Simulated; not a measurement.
**CH₆O₄Sn: one molecule under many settings**

How do the results and run time of CH₆O₄Sn respond when the settings are drawn wide?

Computed with an electronic-structure code, Gaussian basis. Level: the settings change from run to run.

### Step 1. The relaxed structure

An earlier PBE0-D4 in a triple-zeta def2 set relaxation fixed the geometry. Sn takes a core potential in def2 sets; no spin-orbit term is included.

SMILES `C[O][Sn]([OH])([OH])[OH]`, 12 atoms, charge 0, spin multiplicity 1.

Atoms are counted from 1 here; the program's logs count them from 0.

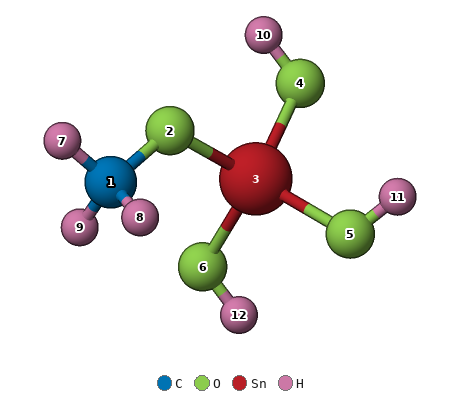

The geometry (carbon blue, oxygen green, tin red, hydrogen pink); atoms are numbered from 1 in the order of the file.

As a file:

```xyz
12
CH6O4Sn
C    -0.15618   -1.32866    1.58726
O     0.68817   -0.90367    0.53556
Sn    0.17799    0.54860   -0.64641
O     1.81222    1.02063   -1.58251
O    -1.17392    0.13134   -1.98270
O    -0.60062    1.95485    0.44382
H     0.42008   -2.00949    2.21870
H    -1.03172   -1.87033    1.21097
H    -0.50207   -0.49463    2.20743
H     2.59120    0.66357   -1.14624
H    -0.79147   -0.13066   -2.82479
H    -1.35689    2.36325    0.01290
```

### Step 2. r2SCAN/def2-TZVPD

Set apart from the defaults: atoms shaken by 0.15 Å, a grid of angular degree 11, D3(BJ) dispersion, high accuracy.

in.yaml

```yaml
crystal:
  periodic: [false, false, false]
  atoms:
    - {symbol: C, position_ang: [0.140092, -1.241488, 1.600571]}
    - {symbol: O, position_ang: [0.589813, -1.045479, 0.668073]}
    - {symbol: Sn, position_ang: [0.186861, 0.289688, -0.539363]}
    - {symbol: O, position_ang: [1.575828, 0.670867, -1.617077]}
    - {symbol: O, position_ang: [-1.186527, 0.651059, -1.967350]}
    - {symbol: O, position_ang: [-0.692748, 2.065957, 0.436475]}
    - {symbol: H, position_ang: [0.441627, -1.935330, 2.274826]}
    - {symbol: H, position_ang: [-0.850611, -1.655976, 1.361246]}
    - {symbol: H, position_ang: [-0.405538, -0.465504, 2.205140]}
    - {symbol: H, position_ang: [2.519918, 0.642529, -0.917298]}
    - {symbol: H, position_ang: [-0.752606, 0.016568, -2.921457]}
    - {symbol: H, position_ang: [-1.205668, 2.348247, -0.095508]}
basis:
  gaussian: {orbitals: def2-TZVPD, final_grid: {core_spheres: 5, valence_spheres: 4, degree: 11}}
hamiltonian: {xc: {name: r2SCAN}, dispersion: d3bj}
accuracy: high
```

On the command line:

```sh
$ dft run in.yaml --threads 4 --pin off --events-out ev --progress --plain --max-ram 11315MiB
```

The log of the run:

```text
Warning: the engine holds no damping parameters fitted to this dispersion correction and functional, so the run takes those fitted to r2scan beside the three-body term, which d3bj leaves out (hamiltonian.dispersion, under Limitations)
Functional definition: r2SCAN
  name "r2SCAN"
  cite "Furness, Kaplan, Ning, Perdew & Sun, J. Phys. Chem. Lett. 11, 8208 (2020) doi:10.1021/acs.jpclett.0c02405"
  cite "Furness, Kaplan, Ning, Perdew & Sun, J. Phys. Chem. Lett. 11, 9248 (2020) doi:10.1021/acs.jpclett.0c03077"
  parent r2scan
  parameter k0 = 0.174
  parameter k1 = 0.065
  parameter a1 = 4.9479
  exchange = r2scan_x(k0 = k0, k1 = k1, a1 = a1)
  correlation = r2scan_c
5216 factors; integrals over basis functions are off by at most 2.1e-8 eV
mean field evaluation 1: about -15118.5431 eV, gradient 1.3e2 eV
mean field evaluation 2: about -14952.3427 eV, gradient 2.7e2 eV
mean field evaluation 4: about -15146.3208 eV, gradient 3.3e1 eV
mean field evaluation 8: about -15148.1374 eV, gradient 1.2e0 eV
mean field evaluation 16: about -15148.2106 eV, gradient 1.0e-2 eV
mean field evaluation 32: about -15148.2106 eV, gradient 1.1e-7 eV
mean field -15148.21058822 eV, -556.6864712911 hartree, gradient 8.2e-8 eV, S^2 0.000000; 0 other end points of the search recorded, 0 dependent functions left out
reference -15148.21059003 eV, -556.6864713575 hartree; 33, 33 occupied and 274, 274 virtual orbitals, 5216 factors
Total energy: -15148.27867970 eV, -556.6889736069 hartree
```

It took 43 s on 4 threads of Intel Xeon at 2.50GHz, shared host; peak memory 2.8 GiB.

### Step 3. PBE0-DH/def2-SVP

Options: finite nuclei.

in.yaml

```yaml
crystal:
  periodic: [false, false, false]
  atoms:
    - {symbol: C, position_ang: [-0.156179, -1.328661, 1.587265]}
    - {symbol: O, position_ang: [0.688168, -0.903674, 0.535564]}
    - {symbol: Sn, position_ang: [0.177994, 0.548597, -0.646410]}
    - {symbol: O, position_ang: [1.812224, 1.020630, -1.582510]}
    - {symbol: O, position_ang: [-1.173921, 0.131339, -1.982696]}
    - {symbol: O, position_ang: [-0.600620, 1.954850, 0.443824]}
    - {symbol: H, position_ang: [0.420078, -2.009490, 2.218699]}
    - {symbol: H, position_ang: [-1.031716, -1.870327, 1.210966]}
    - {symbol: H, position_ang: [-0.502071, -0.494635, 2.207428]}
    - {symbol: H, position_ang: [2.591203, 0.663574, -1.146239]}
    - {symbol: H, position_ang: [-0.791467, -0.130657, -2.824793]}
    - {symbol: H, position_ang: [-1.356892, 2.363252, 0.012902]}
basis:
  gaussian: {orbitals: def2-SVP, nuclear_model: gaussian}
hamiltonian: {xc: {name: PBE0-DH}}
output: {forces: true}
```

The command is unchanged.

The log of the run:

```text
Functional definition: PBE0-DH
  name "PBE0-DH"
  cite "Brémond & Adamo, J. Chem. Phys. 135, 024106 (2011) doi:10.1063/1.3604569"
  cite "Perdew, Burke & Ernzerhof, Phys. Rev. Lett. 77, 3865 (1996) doi:10.1103/PhysRevLett.77.3865"
  parameter a = 1/2
  parameter c = 1/8
  exchange = (1 - a)*pbe_x + a*exact_x
  correlation = (1 - c)*pbe_c + c*(mp2_os + mp2_ss)
1314 factors; integrals over basis functions are off by at most 1.1e-3 eV
mean field evaluation 1: about -15119.2889 eV, gradient 7.6e1 eV
mean field evaluation 2: about -15119.7359 eV, gradient 7.6e1 eV
mean field evaluation 4: about -15130.0467 eV, gradient 3.7e0 eV
mean field evaluation 8: about -15130.1149 eV, gradient 3.2e-1 eV
mean field evaluation 16: about -15130.1151 eV, gradient 1.3e-4 eV
mean field -15130.11511752 eV, -556.0214750086 hartree, gradient 6.6e-6 eV, S^2 0.000000; 0 other end points of the search recorded, 0 dependent functions left out
9 core orbitals not correlated: weight in the atoms' cores, before any rotation towards them, 1.000 or more for the frozen orbitals, at most 0.000 for the correlated occupied ones
reference -15130.11513922 eV, -556.0214758059 hartree; 24, 24 occupied and 93, 93 virtual orbitals, 1314 factors
second order -34.02749854 eV of doubles, -0.00000000 eV of singles
the calculation of the forces begins
Total energy: -15134.36857654 eV, -556.1777867442 hartree
Atom 0 at    -0.156179    -1.328661     1.587265 Å, force     0.387246     0.120187    -0.403140 eV/Å
Atom 1 at     0.688168    -0.903674     0.535564 Å, force    -0.189514    -0.303031     0.447759 eV/Å
Atom 2 at     0.177994     0.548597    -0.646410 Å, force     0.009659     0.013336    -0.058216 eV/Å
Atom 3 at     1.812224     1.020630    -1.582510 Å, force     0.288368     0.041209    -0.115255 eV/Å
Atom 4 at    -1.173921     0.131339    -1.982696 Å, force    -0.151089    -0.069573    -0.239548 eV/Å
Atom 5 at    -0.600620     1.954850     0.443824 Å, force    -0.174189     0.230739     0.142409 eV/Å
Atom 6 at     0.420078    -2.009490     2.218699 Å, force     0.036918    -0.097538     0.106931 eV/Å
Atom 7 at    -1.031716    -1.870327     1.210966 Å, force    -0.123116    -0.079667    -0.024048 eV/Å
Atom 8 at    -0.502071    -0.494635     2.207428 Å, force    -0.059901     0.110905     0.082004 eV/Å
Atom 9 at     2.591203     0.663574    -1.146239 Å, force    -0.036672     0.036639    -0.025627 eV/Å
Atom 10 at    -0.791467    -0.130657    -2.824793 Å, force    -0.036872     0.001256     0.049939 eV/Å
Atom 11 at    -1.356892     2.363252     0.012902 Å, force     0.049161    -0.004462     0.036793 eV/Å
Dipole moment:    -0.049611    -0.155078    -0.040438 e Å
```

Wall time 12 s (4 threads of Intel Xeon at 2.50GHz, shared host); peak memory 0.5 GiB.

Largest force 0.573 eV/Å, dipole 0.81 D.

### Step 4. wB97X-V/ANO-RCC-VTZP

Options: high accuracy, the search for lower states set to full.

in.yaml, as its differences from that of step 3:

```diff
@@ -16,4 +16,5 @@
 basis:
-  gaussian: {orbitals: def2-SVP, nuclear_model: gaussian}
-hamiltonian: {xc: {name: PBE0-DH}}
-output: {forces: true}
+  gaussian: {orbitals: ANO-RCC-VTZP}
+hamiltonian: {xc: {name: wB97X-V}}
+accuracy: high
+scf: {lower_state_search: full}
```

Launched as before.

The log of the run:

```text
Functional definition: wB97X-V
  name "wB97X-V"
  cite "Mardirossian & Head-Gordon, Phys. Chem. Chem. Phys. 16, 9904 (2014) doi:10.1039/C3CP54374A"
  cite "Becke, J. Chem. Phys. 107, 8554 (1997) doi:10.1063/1.475007"
  cite "Vydrov & Van Voorhis, J. Chem. Phys. 133, 244103 (2010) doi:10.1063/1.3521275"
  parameter omega = 0.3/bohr
  parameter cx = 0.167
  parameter cx1 = 0.603
  parameter cx2 = 1.194
  parameter css0 = 0.556
  parameter css1 = -0.257
  parameter cos0 = 1.219
  parameter cos1 = -1.850
  parameter b = 6.0
  parameter c = 0.01
  exchange = spin_sum(e_x_unif_sr(omega)*poly(b97_u_x, 1 - cx, cx1, cx2)) + cx*exact_x_sr(omega) + exact_x_lr(omega)
  correlation = spin_sum(e_c_pw_same_spin*poly(b97_u_same, css0, css1))
      + integral(e_c_pw_opposite_spin*poly(b97_u_opposite, cos0, cos1)) + vv10(b, c)
5878 factors; integrals over basis functions are off by at most 4.6e-9 eV
767 factors; integrals over basis functions are off by at most 1.5e-9 eV
mean field evaluation 1: about -177383.2230 eV, gradient 8.8e1 eV
mean field evaluation 2: about -177383.3455 eV, gradient 8.8e1 eV
mean field evaluation 4: about -177395.9762 eV, gradient 5.9e0 eV
mean field evaluation 8: about -177396.0407 eV, gradient 3.5e-1 eV
mean field evaluation 16: about -177396.0411 eV, gradient 2.0e-4 eV
mean field -177396.04107561 eV, -6519.1842661733 hartree, gradient 2.7e-8 eV, S^2 0.000000; 0 other end points of the search recorded, 0 dependent functions left out
reference -177396.04107510 eV, -6519.1842661546 hartree; 47, 47 occupied and 255, 255 virtual orbitals, 5878 factors
Total energy: -177396.04107510 eV, -6519.1842661546 hartree
Relativity: scalar
```

Run time: 7.9 min. Hardware: 4 threads of Intel Xeon at 2.50GHz, shared host; peak memory 4.9 GiB.

(Part 1 of 2 ends here.)
